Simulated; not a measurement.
# Magnetic order in a calculation of LaMn₇O₁₂

LaMn₇O₁₂ (space group C2/m, No. 12). Collinear spins, PBEsol+U. Red arrows stand for moments up, blue ones for moments down; the arrows' direction in space is only a way to draw them. Other atoms are drawn small. Thin lines mark a cell that repeats in the calculation.

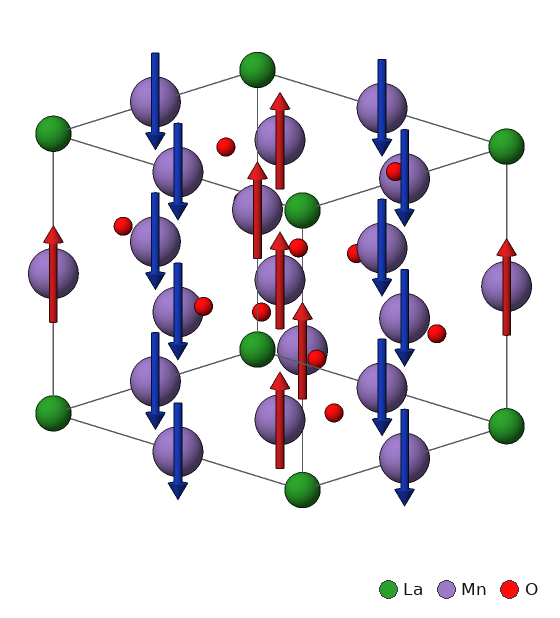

The Mn atoms carry 3.36 to 3.51 μB each, as the program attributes them to the atoms. The moments don't cancel: 3.85 μB remain in this cell. Whether this order is the lowest in energy takes runs of other orders to tell.

Run time: 23 s on 16 threads of Arm Neoverse V1, shared host (SCF, PBEsol+U, spin-polarised, LaMn7O12, 20 atoms, k-mesh 4×4×4, cutoff 420 eV).
